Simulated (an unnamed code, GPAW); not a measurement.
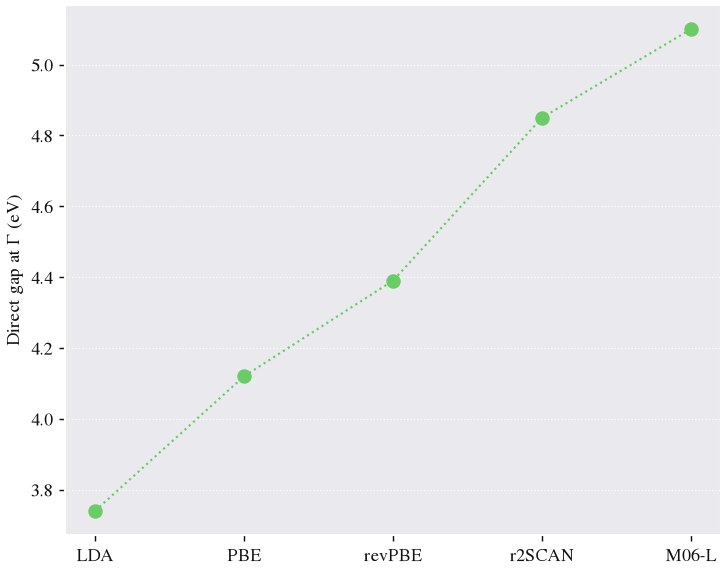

Direct gap at Γ, by several methods on one cell of CsCl-type KBr, space group Pm-3m (No. 221), 2 atoms in the cell; cubic a = 4.043 Å. All runs are without spin-orbit coupling and carry no moments. The smallest gap is indirect or lies off these points.

```csv
method,program,Γ (eV)
LDA,unnamed code,3.74
PBE,unnamed code,4.12
revPBE,GPAW,4.39
r2SCAN,unnamed code,4.85
M06-L,GPAW,5.10
```

> What does HSE06 give? It was run as: HSE06 with D4 dispersion, unnamed-code NC, 4×4×4 k mesh in the self-consistent step, 850 eV cutoff, Gaussian smearing of 0.1 eV (unnamed code).

Exact exchange opens the gap over the semilocal values shown, the highest of which is 5.10 eV (M06-L) at Γ. HSE06 gives 5.32 eV at Γ, which is +1.20 eV from PBE at Γ.

> How do the methods rank at Γ?

From low to high: LDA 3.74, PBE 4.12, revPBE 4.39, r2SCAN 4.85, M06-L 5.10, HSE06 5.32 eV.

Settings. LDA: PseudoDojo stringent (LDA files), 7×7×7 k mesh, 1034 eV cutoff, Methfessel-Paxton smearing of 0.1 eV (unnamed code). PBE: unnamed-code PAW, 7×7×7 k mesh, 420 eV cutoff, tetrahedron occupations (unnamed code). revPBE: the program's PAW data sets (release 1.2.1) made for this functional, 4×4×4 k mesh, 510 eV cutoff, Fermi-Dirac smearing of 0.01 eV (GPAW). r2SCAN: r2SCAN with D4 dispersion, JTH PAW, 7×7×7 k mesh, 690 eV cutoff, Fermi-Dirac smearing of 0.05 eV (unnamed code). M06-L: GPAW PAW data sets (gpaw-data 1.2.1), 4×4×4 k mesh, 510 eV cutoff, Fermi-Dirac smearing of 0.01 eV (GPAW).

These are six of the 12 methods that were run on this cell. Runs that lie over 0.07 eV from the median of the programs for their method weren't drawn. The runs come from different programs and meshes, which adds differences of its own. Spin-orbit coupling is left out, which matters for Br. The usual form of KBr is rocksalt. LDA, GGA and most meta-GGA functionals understate gaps. revPBE and M06-L: the k mesh is coarse. r2SCAN and M06-L: the PAW data sets were made with another functional. HSE06: the potentials were made for another functional. Over all k points computed the smallest gap is 3.50 eV in LDA, 3.89 eV in PBE, 4.13 eV in revPBE, 4.61 eV in r2SCAN, 4.83 eV in M06-L and 5.04 eV in HSE06, and such a mesh can miss a smaller one.

Time and hardware: 6 timed runs behind this (inputs of 2 atoms), on 1 to 2 threads of various Arm Neoverse and Intel Xeon processors. Among them: PBE single point in the unnamed code, 0.95 s on one thread; LDA single point in the unnamed code, 5.3 s on one thread; r2SCAN+D4 single point in the unnamed code, 17 s on one thread. Each time covers all that its run computed. The hosts were shared, and the unnamed code was a development build.
